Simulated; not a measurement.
# Single-point calculation of AlCo

- system: AlCo (4 atoms in the cell)
- method: DFT PBE, scalar-relativistic, plane waves, PAW, no spin polarisation

The structure derives from a Materials Project entry. It belongs to a series of runs on one base structure; here: mode 4 (186.2 1/cm) frozen in, largest displacement -0.150 A. Figures and captions count atoms from 1; the log counts them from 0 in places.

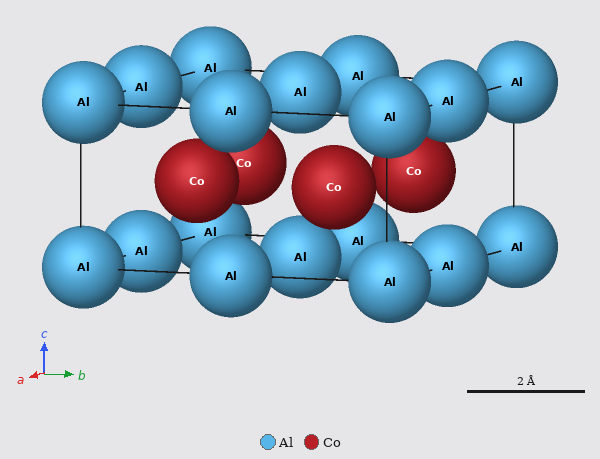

Figure 1. The structure as given in the input (spheres-only view of the cell 2 times as large as that of the calculation, set on its symmetry axes, seen slightly off an axis). An atom can appear more than once, as a periodic image.

## Input file
```yaml
crystal:
  lattice:
    - [-2.851902396, 0.0, 0.0]
    - [0.0, 2.851902396, 2.851902396]
    - [0.0, 2.851902396, -2.851902396]
  atoms:
    - { symbol: Al, position: [0.0, -0.0221379957, 0.0221379957] }
    - { symbol: Al, position: [0.0, 0.5221379957, 0.4778620043] }
    - { symbol: Co, position: [0.5, 0.4737017648, -0.0262982352] }
    - { symbol: Co, position: [0.5, 0.0262982352, 0.5262982352] }
basis:
  ecutwfc: 420
kpoints:
  mp_grid: { grid: [22, 16, 16] }
hamiltonian:
  xc: pbe
scf:
  occupations: { method: gaussian, width: 0.15 }
output:
  forces: true
  stress: true
  eigenvalues: true
```

Launched with:
```bash
dft run input.yaml --threads 2 --pin off --max-ram 5120MiB --backend cpu --events-out ev --progress --plain --runs-dir out
```

## The program's output
```
Engine: dft, x86_64-unknown-linux-gnu
Pseudopotentials: kind: paw
Pseudopotential: Al, paw, valence charge 3, recommended cutoff 420 eV (normal), Al.paw
Pseudopotential: Co, paw, valence charge 17, recommended cutoff 420 eV (normal), Co.paw
Functional definition: PBE
  parameter kappa = 0.804
  parameter beta = 0.06672455060314922
  exchange = pbe_x(kappa = kappa, mu = beta*pi^2/3)
  correlation = pbe_c(beta = beta)
Crystal: 4 atoms, lattice volume = 46.391 Å³
Basis set: ecut = 420 eV, 929 PW (Γ), exchange–correlation on 40×54×54 points (8 copies of the dense FFT grid, shifted against one another)
Bands: 24, of which v1, the nominal top of the filled ones, is band 20 counted from 1 (19 counted from 0)
Symmetry: 8 space group operations
Space group: Cmmm (ITA 65), of the structure as read, at distance tolerance 3.6e-5 Å
k-points: 876 of 5632
Non-local potential: Al, projectors of the file, l = 0: 2, l = 1: 2, l = 2: 1
Non-local potential: Co, projectors of the file, l = 0: 3, l = 1: 2, l = 2: 3, l = 3: 1
PAW form: soft (Blöchl's): semilocal exchange-correlation on the pseudo side does not see the compensation charge
PAW one-centre angular grid: Al, 110 points (default); XC on 64 Gauss nodes
PAW one-centre angular grid: Co, 590 points (default); XC on 64 Gauss nodes
Initial density: superposition of atomic densities (neutral atoms: chi_scale 0, normalization atom), corrected by the library's trained network
Initial wavefunctions: pseudopotential atomic-orbital guess
Functional: x = pbe(κ = 0.804, μ = 0.2195149727645171), c = pbe(β = 0.06672455060314922)
SCF iter   1: F=—  HF=-11329.454537 eV  |F-HF|=—  |Δ(HF+E_count)|=         —  Δρ=7.58e-3  dr2=1.79e-2  ethr=1.77e-3  ⟨swp⟩=5.3  Hψ=90674  notcnv=0
preconditioner: auto → Kerker (q_TF=auto, 2.662 Å⁻¹)  [metal: Δε(μ)=0.001 eV  Ē_g=5.572 eV  σ=0.150 eV  W_gap=0.00  n_scr=10 (ndim 8)  ℏωp=26.7 eV  f_vac=0.000  D(μ)=2.10/eV (n_scr^D=18)]
SCF iter   2: F=—  HF=-11329.452880 eV  |F-HF|=—  |Δ(HF+E_count)|=   1.66e-3  Δρ=2.29e-3  dr2=1.98e-3  ethr=4.47e-5  ⟨swp⟩=1.2  Hψ=28568  notcnv=0
SCF iter   3: F=—  HF=-11329.452714 eV  |F-HF|=—  |Δ(HF+E_count)|=   1.66e-4  Δρ=5.38e-4  dr2=1.33e-4  ethr=4.94e-6  ⟨swp⟩=1.3  Hψ=22294  notcnv=0
SCF iter   4: F=—  HF=-11329.452710 eV  |F-HF|=—  |Δ(HF+E_count)|=   4.58e-6  Δρ=1.77e-4  dr2=8.98e-6  ethr=3.32e-7  ⟨swp⟩=2.0  Hψ=30017  notcnv=0
SCF iter   5: F=—  HF=-11329.452737 eV  |F-HF|=—  |Δ(HF+E_count)|=   2.75e-5  Δρ=3.30e-5  dr2=5.28e-7  ethr=2.24e-8  ⟨swp⟩=2.3  Hψ=31324  notcnv=0
SCF iter   6: F=-11329.452737 eV  HF=-11329.452737 eV  |F-HF|=5.35e-8  |Δ(HF+E_count)|=   9.75e-8  Δρ=1.43e-5  dr2=8.47e-8  ethr=2.50e-10  ⟨swp⟩=4.3  Hψ=77784  notcnv=0
SCF 1 converged in 6 iterations: F = -11329.452737 eV  dr2 = 8.47e-8
  greatest PAW one-centre occupation: 1.000 electrons in one spin orbital (limit 2), on the Co atom at site 3 (counted from 0), in its partial waves of l = 1
SCF converged after 6 iterations
Free energy (F): -11329.452737 eV
Harris-Foulkes:  -11329.452737 eV  (|F-HF|=5.35e-8)
Internal energy: -11329.428895 eV  (E = F + TS)
E sigma→0 (E₀):  -11329.440816 eV
Entropy (-TS):   -0.023842 eV (-5.960 meV/atom)
Fermi energy:    14.439388 eV
--- Per-component energies (eV) ---
  E_band       = -567.920126
  E_kinetic    = 966.917501
  E_local      = -7393.660058  (includes V_loc(G=0)·N_el)
  E_nonlocal   = 933.428930
  E_hartree    = 3196.997663
  E_xc         = -401.525169
  E_vxc        = -473.666126  (∫ρ·V_xc dr)
  E_paw        = -3970.713387  (= ΣΔE_a)
  E_vpaw       = -994.961043  (= ΣTr[D̂ρ^β])
  E_aug_tail   = 0.000134  (compensation charges beyond the density's cutoff)
  E_ewald      = -4660.874509
  E_smearing   = -0.023842  (= −TS)
  E_closure    = 0.000000  (closes the sum)
  Σ components = -11329.452737   (vs F -11329.452737, Δ=0.00e0)
--- Forces (eV/Å), atoms counted from 1 ---
  atom   1  Al     0.00000000     0.00000000     0.55064298
  atom   2  Al     0.00000000     0.00000000    -0.55064298
  atom   3  Co     0.00000000     1.14812242     0.00000000
  atom   4  Co     0.00000000    -1.14812242     0.00000000
  max |Σ_I F_I| component: 0.00e0 eV/Å
--- Stress (GPa, compression-positive) ---
       -1.219969       0.000000       0.000000
        0.000000       1.769119       0.000000
        0.000000       0.000000       4.913789
  P = ⅓ Tr σ = 1.8210 GPa (18.210 kbar)
--- Band table (eV; the first three rows and the last of 876) ---
  k-point 0: bands = ["-80.2424", "-80.2325", "-43.5987", "-43.5492", "-43.5480", "-43.5393", "-43.5260", "-43.5169", "3.3516", "9.2319", "11.3224", "11.4364", "11.5493", "11.6745", "11.9022", "12.9189", "13.0350", "13.6270", "13.7051", "13.9008", "14.1315", "16.5202", "17.7928", "20.3627"]
  k-point 1: bands = ["-80.2424", "-80.2325", "-43.5986", "-43.5492", "-43.5477", "-43.5393", "-43.5261", "-43.5172", "3.3886", "9.1792", "11.0917", "11.4031", "11.5529", "11.7746", "12.0192", "12.9225", "13.0385", "13.6189", "13.6967", "13.8745", "14.1606", "16.6139", "17.8657", "20.2410"]
  k-point 2: bands = ["-80.2422", "-80.2327", "-43.5981", "-43.5490", "-43.5469", "-43.5395", "-43.5266", "-43.5180", "3.4992", "8.9827", "10.7759", "11.4046", "11.5634", "11.7958", "12.2356", "12.9332", "13.0489", "13.5940", "13.6739", "13.8003", "14.2460", "16.8079", "18.1332", "19.7568"]
  k-point 875: bands = ["-80.2367", "-80.2323", "-43.5980", "-43.5874", "-43.5834", "-43.5517", "-43.5200", "-43.5064", "9.1682", "9.2324", "11.0838", "11.4964", "11.5064", "11.7214", "11.7888", "11.9469", "12.8904", "13.0069", "13.1254", "13.3879", "14.2899", "14.2940", "16.7513", "16.7760"]
```

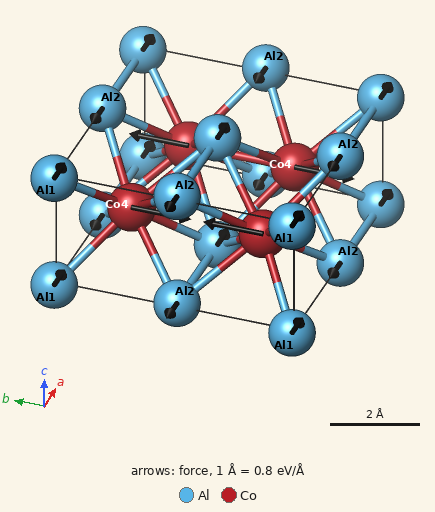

Figure 2. Forces on the atoms as black arrows (ball-and-stick view of the cell 2 times as large as that of the calculation, set on its symmetry axes, seen at an oblique angle; atoms are numbered from 1 in the order of the input). The largest act on Co3, Co4 (1.15 eV/Å); Al1, Al2 (0.55 eV/Å). The geometry is not a stationary point of this energy.

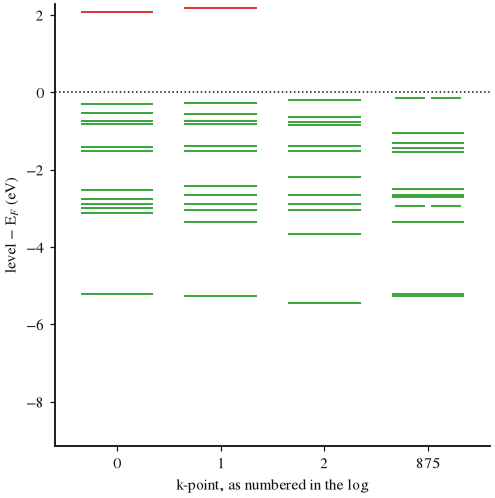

Figure 3. Kohn–Sham levels near the Fermi level (dotted) at the few k-points that the log prints; levels within 0.02 eV of each other stand side by side. The system is metallic on the full mesh.

## Key numbers

| quantity | value |
| --- | --- |
| outcome | converged |
| space group (tolerance 0.01 Å) | Cmmm (65) |
| electrons treated | 40 |
| free energy | −11329.4527 eV |
| Fermi energy | 14.439 eV |
| gap on the k-point mesh | none (metallic) |
| pressure | 1.82 GPa |
| largest force (length of the vector) | 1.148 eV/Å |
| hardware | 2 threads of AMD EPYC 7571, 16 GiB of memory available, shared host |
| wall time | 39 s (CPU time 77 s) |
| peak memory | 0.98 GiB |

## Notes

The run has no spin polarisation, so a magnetic state may lie lower.
